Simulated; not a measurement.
# SiO2: single-point calculation

System: SiO2 (P6₅22, 18 atoms in the cell).
Method: DFT r2SCAN, scalar-relativistic, plane waves, PAW, no spin polarisation.

The structure derives from a Materials Project entry. It belongs to a series of runs on one base structure; here: the database's cell and atoms. Figures and captions count atoms from 1; the log counts them from 0 in places.

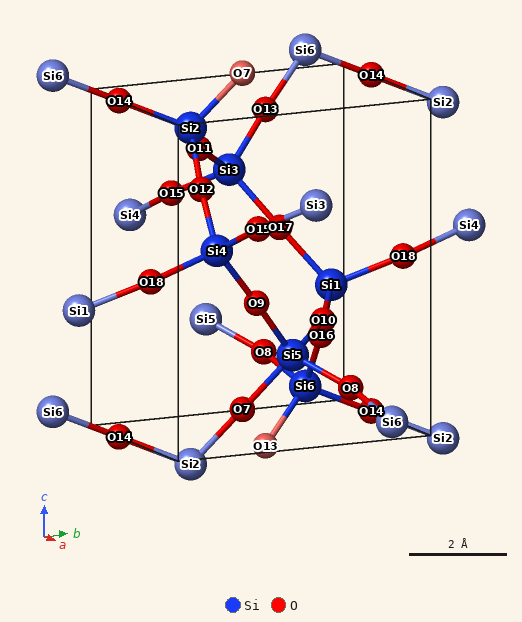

*The structure (ball-and-stick view of the cell of the calculation, seen slightly off an axis; neighbours outside the cell are drawn fainter; atoms are numbered from 1 in the order of the input). An atom can appear more than once, as a periodic image.*

Near neighbours in the periodic cell (some may lie outside the picture): Si has 4 O at 1.60 Å; O has 2 Si at 1.60 Å.

The input:
```yaml
crystal:
  lattice:
    - [7.3005505184, 0.0, 0.0]
    - [-3.6502752592, 6.3224622106, 0.0]
    - [0.0, 0.0, 7.00512373]
  atoms:
    - { symbol: Si, position: [0.53385836, 0.76692918, 0.41666667] }
    - { symbol: Si, position: [0.46614164, 0.23307082, 0.91666667] }
    - { symbol: Si, position: [0.23307082, 0.46614164, 0.75] }
    - { symbol: Si, position: [0.76692918, 0.23307082, 0.58333333] }
    - { symbol: Si, position: [0.76692918, 0.53385836, 0.25] }
    - { symbol: Si, position: [0.23307082, 0.76692918, 0.08333333] }
    - { symbol: O, position: [0.61232604, 0.38767396, 0.08333333] }
    - { symbol: O, position: [0.0, 0.68289712, 0.16666667] }
    - { symbol: O, position: [0.77534792, 0.38767396, 0.41666667] }
    - { symbol: O, position: [0.68289712, 0.68289712, 0.33333333] }
    - { symbol: O, position: [0.31710288, 0.31710288, 0.83333333] }
    - { symbol: O, position: [0.61232604, 0.22465208, 0.75] }
    - { symbol: O, position: [0.22465208, 0.61232604, 0.91666667] }
    - { symbol: O, position: [0.31710288, 0.0, 0.0] }
    - { symbol: O, position: [0.0, 0.31710288, 0.66666667] }
    - { symbol: O, position: [0.38767396, 0.77534792, 0.25] }
    - { symbol: O, position: [0.38767396, 0.61232604, 0.58333333] }
    - { symbol: O, position: [0.68289712, 0.0, 0.5] }
basis:
  ecutwfc: 500
kpoints:
  mp_grid: { grid: [6, 6, 4] }
hamiltonian:
  xc: r2scan
scf:
  occupations: { method: gaussian, width: 0.02 }
output:
  forces: true
  stress: true
  eigenvalues: true
  populations: true
```

Run on 4 threads of Oxide Virtual Turin-like (Zen 5), 32 GiB of memory available, shared host.

Command:
```bash
dft run input.yaml --threads 4 --pin off --max-ram 10240MiB --backend cpu --events-out ev --progress --plain --runs-dir out
```

The program's output:
```
Engine: dft, x86_64-unknown-linux-gnu
Pseudopotentials: kind: paw
Pseudopotential: Si, paw, valence charge 4, recommended cutoff 500 eV (meta_gga), Si.paw
Pseudopotential: O, paw, valence charge 6, recommended cutoff 500 eV (meta_gga), O.paw
Functional definition: r2SCAN
  parameter k0 = 0.174
  parameter k1 = 0.065
  parameter a1 = 4.9479
  exchange = r2scan_x(k0 = k0, k1 = k1, a1 = a1)
  correlation = r2scan_c
Crystal: 18 atoms, lattice volume = 323.339 Å³
Basis set: ecut = 500 eV, 8215 PW (Γ), exchange–correlation on 216×216×216 points (64 copies of the dense FFT grid, shifted against one another)
Bands: 66, of which v1, the nominal top of the filled ones, is band 48 counted from 1 (47 counted from 0)
Symmetry: 12 space group operations
Space group: P6522 (ITA 179), of the structure as read, at distance tolerance 6.9e-5 Å
k-points: 21 of 144 (time reversal used)
Non-local potential: Si, projectors of the file, l = 0: 2, l = 1: 2, l = 2: 2
Non-local potential: O, projectors of the file, l = 0: 2, l = 1: 2, l = 2: 1
PAW form: soft (Blöchl's): semilocal exchange-correlation on the pseudo side does not see the compensation charge
PAW frozen core: Si, regenerated for the run's functional (the file was generated under x = pbe(κ = 0.804, μ = 0.2195149727645171), c = pbe(β = 0.06672455060314922))
PAW frozen core: O, regenerated for the run's functional (the file was generated under x = pbe(κ = 0.804, μ = 0.2195149727645171), c = pbe(β = 0.06672455060314922))
PAW one-centre angular grid: Si, 302 points (default); XC on 160 Gauss nodes
PAW one-centre angular grid: O, 302 points (default); XC on 160 Gauss nodes
Initial density: superposition of atomic densities (neutral atoms: chi_scale 0, normalization atom), corrected by the library's trained network
Initial wavefunctions: pseudopotential atomic-orbital guess
Functional: x = r2scan, c = r2scan; τ floored in thin density (d = 2e-4 eV/Å³)
SCF iter   1: F=—  HF=-10679.706201 eV  |F-HF|=—  |Δ(HF+E_count)|=         —  Δρ=5.88e-3  dr2=1.08e-1  dr2_τ=1.60e0  ethr=1.77e-3  ⟨swp⟩=7.9  Hψ=7380  notcnv=0  defer=62
preconditioner: auto → Resta (q_TF=auto, 2.228 Å⁻¹)  ε∞=2.3  [insulator: Δε(μ)=6.447 eV  Ē_g=17.716 eV  σ=0.020 eV  W_gap=1.00  n_scr=70 (ndim 8)  ℏωp=20.2 eV  f_vac=0.357  D(μ)=0.00/eV (n_scr^D=0)  ε∞_Penn≈2.3  vacuum switching on, ρ_ref=2.3e-2 e/Å³]
SCF iter   2: F=—  HF=-10680.212500 eV  |F-HF|=—  |Δ(HF+E_count)|=   5.06e-1  Δρ=3.83e-3  dr2=2.81e-2  dr2_τ=2.65e-3  ethr=1.12e-4  ⟨swp⟩=3.1  Hψ=2856  notcnv=0  defer=255
SCF iter   3: F=—  HF=-10680.210841 eV  |F-HF|=—  |Δ(HF+E_count)|=   1.66e-3  Δρ=6.21e-4  dr2=1.08e-3  dr2_τ=3.56e-4  ethr=2.93e-5  ⟨swp⟩=2.9  Hψ=2051  notcnv=0  defer=255
SCF iter   4: F=—  HF=-10680.210837 eV  |F-HF|=—  |Δ(HF+E_count)|=   4.83e-6  Δρ=2.26e-4  dr2=1.06e-4  dr2_τ=1.93e-5  ethr=1.13e-6  ⟨swp⟩=2.0  Hψ=2229  notcnv=0  defer=255
SCF iter   5: F=—  HF=-10680.210807 eV  |F-HF|=—  |Δ(HF+E_count)|=   3.00e-5  Δρ=6.26e-5  dr2=4.90e-6  dr2_τ=1.12e-6  ethr=1.11e-7  ⟨swp⟩=2.0  Hψ=1902  notcnv=0  defer=255
SCF iter   6: F=—  HF=-10680.211141 eV  |F-HF|=—  |Δ(HF+E_count)|=   3.34e-4  Δρ=1.87e-5  dr2=1.19e-6  dr2_τ=5.31e-8  ethr=5.11e-9  ⟨swp⟩=2.1  Hψ=2147  notcnv=0  defer=255
SCF iter   7: F=-10680.211141 eV  HF=-10680.211141 eV  |F-HF|=2.11e-8  |Δ(HF+E_count)|=   1.08e-7  Δρ=2.38e-6  dr2=1.57e-8  dr2_τ=1.39e-9  ethr=1.04e-10  ⟨swp⟩=14.2  Hψ=9227  notcnv=0
SCF 1 converged in 7 iterations: F = -10680.211141 eV  dr2 = 1.57e-8
  greatest PAW one-centre occupation: 0.868 electrons in one spin orbital (limit 2), on the O atom at site 17 (counted from 0), in its partial waves of l = 0
SCF converged after 7 iterations
Free energy (F): -10680.211141 eV
Harris-Foulkes:  -10680.211141 eV  (|F-HF|=2.11e-8)
Internal energy: -10680.211141 eV  (E = F + TS)
E sigma→0 (E₀):  -10680.211141 eV
Fermi energy:    2.272515 eV
--- Per-component energies (eV) ---
  E_band       = -768.314201
  E_kinetic    = 2433.916882
  E_local      = -8697.237533  (includes V_loc(G=0)·N_el)
  E_nonlocal   = 708.107089
  E_hartree    = 3377.037386
  E_xc         = -1199.082693
  E_vxc        = -1587.775497  (∫ρ·V_xc dr)
  E_paw        = -5053.427447  (= ΣΔE_a)
  E_vpaw       = -479.893954  (= ΣTr[D̂ρ^β])
  E_aug_tail   = 0.012689  (compensation charges beyond the density's cutoff)
  E_vtau       = 100.488190  (kinetic-family band-sum trace: ∫τ·v_τ [+ j·A + Jᵃ·Aᵃ] dr)
  E_ewald      = -2248.695625
  E_core_change = -0.841889  (= ΣΔE_core)
  E_smearing   = -0.000000  (= −TS)
  E_closure    = 0.000000  (closes the sum)
  Σ components = -10680.211141   (vs F -10680.211141, Δ=0.00e0)
--- Forces (eV/Å), atoms counted from 1 ---
  atom   1  Si    -0.01579716    -0.00912049    -0.00000000
  atom   2  Si     0.01579716     0.00912049     0.00000000
  atom   3  Si    -0.00000000     0.01824099     0.00000000
  atom   4  Si    -0.01579716     0.00912049     0.00000000
  atom   5  Si     0.00000000    -0.01824099     0.00000000
  atom   6  Si     0.01579716    -0.00912049    -0.00000000
  atom   7  O      0.00692562    -0.00399851     0.00000000
  atom   8  O     -0.00679585     0.01177075    -0.00000000
  atom   9  O     -0.00692562    -0.00399851     0.00000000
  atom  10  O      0.00679585     0.01177075     0.00000000
  atom  11  O     -0.00679585    -0.01177075     0.00000000
  atom  12  O     -0.00000000     0.00799702     0.00000000
  atom  13  O      0.00692562     0.00399851     0.00000000
  atom  14  O     -0.01359169     0.00000000     0.00000000
  atom  15  O      0.00679585    -0.01177075    -0.00000000
  atom  16  O      0.00000000    -0.00799702    -0.00000000
  atom  17  O     -0.00692562     0.00399851     0.00000000
  atom  18  O      0.01359169     0.00000000     0.00000000
  max |Σ_I F_I| component: 6.94e-18 eV/Å
--- Stress (GPa, compression-positive) ---
        0.082675       0.000000      -0.000000
       -0.000000       0.082675       0.000000
        0.000000       0.000000       0.174526
  P = ⅓ Tr σ = 0.1133 GPa (1.133 kbar)
--- Band table (eV; the first three rows and the last of 21) ---
  k-point 0: bands = ["-21.1247", "-20.2517", "-20.2517", "-20.2499", "-19.7477", "-19.7477", "-19.1353", "-19.1353", "-19.1298", "-19.1155", "-19.1155", "-19.1077", "-9.6305", "-9.6305", "-8.6183", "-8.5190", "-8.5190", "-6.7229", "-6.5650", "-6.5650", "-6.2794", "-6.2794", "-6.1884", "-5.8472", "-3.8172", "-3.8172", "-3.5880", "-3.5880", "-3.5597", "-3.3934", "-2.8412", "-2.7678", "-2.7676", "-2.7676", "-2.7033", "-2.5403", "-2.5403", "-2.4217", "-2.4217", "-2.3475", "-2.3475", "-1.3918", "-1.2512", "-1.2512", "-1.2248", "-1.1768", "-1.0626", "-1.0626", "5.4618", "8.3418", "8.3418", "9.0480", "9.0734", "9.1967", "9.1967", "9.4442", "9.4442", "10.0601", "10.4854", "10.4854", "10.8076", "10.8076", "10.9895", "11.1849", "11.2387", "11.7330"]
  k-point 1: bands = ["-21.0584", "-20.5835", "-20.2023", "-19.9424", "-19.9017", "-19.6746", "-19.1388", "-19.1310", "-19.1294", "-19.1212", "-19.1157", "-19.1096", "-9.7507", "-9.3241", "-9.1555", "-8.7119", "-7.8247", "-6.8495", "-6.6107", "-6.4009", "-6.3993", "-6.2230", "-6.1960", "-5.9406", "-3.8635", "-3.7016", "-3.6672", "-3.5750", "-3.5372", "-3.3630", "-2.9139", "-2.8175", "-2.7771", "-2.7399", "-2.6562", "-2.6523", "-2.6181", "-2.5545", "-2.3575", "-2.0802", "-2.0625", "-1.6093", "-1.3305", "-1.3045", "-1.2735", "-1.1553", "-1.0316", "-1.0236", "5.7635", "7.5868", "8.7094", "8.8867", "9.1764", "9.2766", "9.4564", "9.5185", "10.0078", "10.0636", "10.3735", "10.5189", "10.6948", "10.7163", "10.7224", "10.9003", "10.9821", "11.0631"]
  k-point 2: bands = ["-20.8686", "-20.8686", "-20.0731", "-20.0731", "-19.7340", "-19.7340", "-19.1339", "-19.1339", "-19.1293", "-19.1293", "-19.1137", "-19.1137", "-9.5937", "-9.5937", "-8.9730", "-8.9730", "-7.2297", "-7.2297", "-6.5386", "-6.5386", "-6.2079", "-6.2079", "-6.1613", "-6.1613", "-3.8109", "-3.8109", "-3.5986", "-3.5986", "-3.3971", "-3.3971", "-2.9884", "-2.9884", "-2.7297", "-2.7297", "-2.6532", "-2.6532", "-2.6111", "-2.6111", "-2.1178", "-2.1178", "-1.6704", "-1.6704", "-1.5862", "-1.5862", "-1.1450", "-1.1450", "-1.0322", "-1.0322", "6.5607", "6.5607", "9.1153", "9.1153", "9.1608", "9.1608", "9.7474", "9.7474", "10.1045", "10.1045", "10.2119", "10.2119", "10.4060", "10.4060", "10.6377", "10.6377", "10.9535", "10.9535"]
  k-point 20: bands = ["-20.6657", "-20.6657", "-20.4965", "-20.4965", "-19.5141", "-19.5141", "-19.1362", "-19.1362", "-19.1155", "-19.1155", "-19.1081", "-19.1081", "-10.1182", "-10.1182", "-7.9540", "-7.9540", "-7.6071", "-7.6071", "-6.4539", "-6.4539", "-6.4309", "-6.4309", "-6.1086", "-6.1086", "-3.8780", "-3.8780", "-3.5909", "-3.5909", "-3.3986", "-3.3986", "-3.0390", "-3.0390", "-2.7109", "-2.7109", "-2.6369", "-2.6369", "-2.4289", "-2.4289", "-2.3353", "-2.3353", "-2.2152", "-2.2152", "-1.1551", "-1.1551", "-1.0479", "-1.0479", "-0.9171", "-0.9171", "7.7233", "7.7233", "7.9756", "7.9756", "8.0494", "8.0494", "9.5606", "9.5606", "9.6569", "9.6569", "10.1796", "10.1796", "10.6885", "10.6885", "11.2291", "11.2291", "11.3672", "11.3672"]
--- Löwdin populations: 18 sites ---
  site symbol       q [e]
     0     Si      2.1042
     1     Si      2.1042
     2     Si      2.1042
     3     Si      2.1042
     4     Si      2.1042
     5     Si      2.1042
     6      O      6.8435
     7      O      6.8378
     8      O      6.8435
     9      O      6.8378
    10      O      6.8378
    11      O      6.8435
    12      O      6.8435
    13      O      6.8378
    14      O      6.8378
    15      O      6.8435
    16      O      6.8435
    17      O      6.8378
  spilling = 0.013409 (of n_electrons = 96.000000)
```

File populations.tsv:
```
# site	symbol	l	j	q
# orbitals = lowdin
# n_electrons = 96.000000
# spilling = 0.013409
0	Si	0_3S	-	0.646213
0	Si	1_3P	-	1.457953
1	Si	0_3S	-	0.646213
1	Si	1_3P	-	1.457953
2	Si	0_3S	-	0.646213
2	Si	1_3P	-	1.457953
3	Si	0_3S	-	0.646213
3	Si	1_3P	-	1.457953
4	Si	0_3S	-	0.646213
4	Si	1_3P	-	1.457953
5	Si	0_3S	-	0.646213
5	Si	1_3P	-	1.457953
6	O	0_2S	-	1.589099
6	O	1_2P	-	5.254383
7	O	0_2S	-	1.590273
7	O	1_2P	-	5.247538
8	O	0_2S	-	1.589099
8	O	1_2P	-	5.254383
9	O	0_2S	-	1.590273
9	O	1_2P	-	5.247538
10	O	0_2S	-	1.590273
10	O	1_2P	-	5.247538
11	O	0_2S	-	1.589099
11	O	1_2P	-	5.254383
12	O	0_2S	-	1.589099
12	O	1_2P	-	5.254383
13	O	0_2S	-	1.590273
13	O	1_2P	-	5.247538
14	O	0_2S	-	1.590273
14	O	1_2P	-	5.247538
15	O	0_2S	-	1.589099
15	O	1_2P	-	5.254383
16	O	0_2S	-	1.589099
16	O	1_2P	-	5.254383
17	O	0_2S	-	1.590273
17	O	1_2P	-	5.247538
```

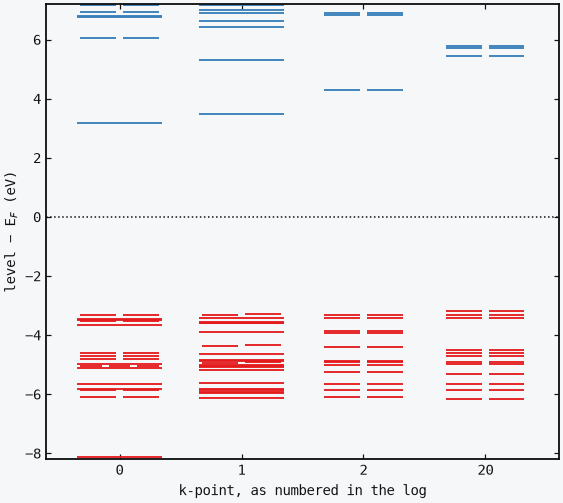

*Kohn–Sham levels near the Fermi level (dotted) at the few k-points that the log prints; levels within 0.02 eV of each other stand side by side.*

Among these points the highest filled and lowest empty levels are 6.38 eV apart, which is the gap on the mesh.

Key numbers:

```csv
quantity,value
outcome,converged
space group (tolerance 0.01 Å),P6₅22 (179)
electrons treated,96
free energy,−10680.2111 eV
Fermi energy,2.273 eV
gap on the k-point mesh,6.38 eV
pressure,0.11 GPa
largest force (length of the vector),0.018 eV/Å
wall time,20 s (CPU time 75 s)
peak memory,1.5 GiB
```
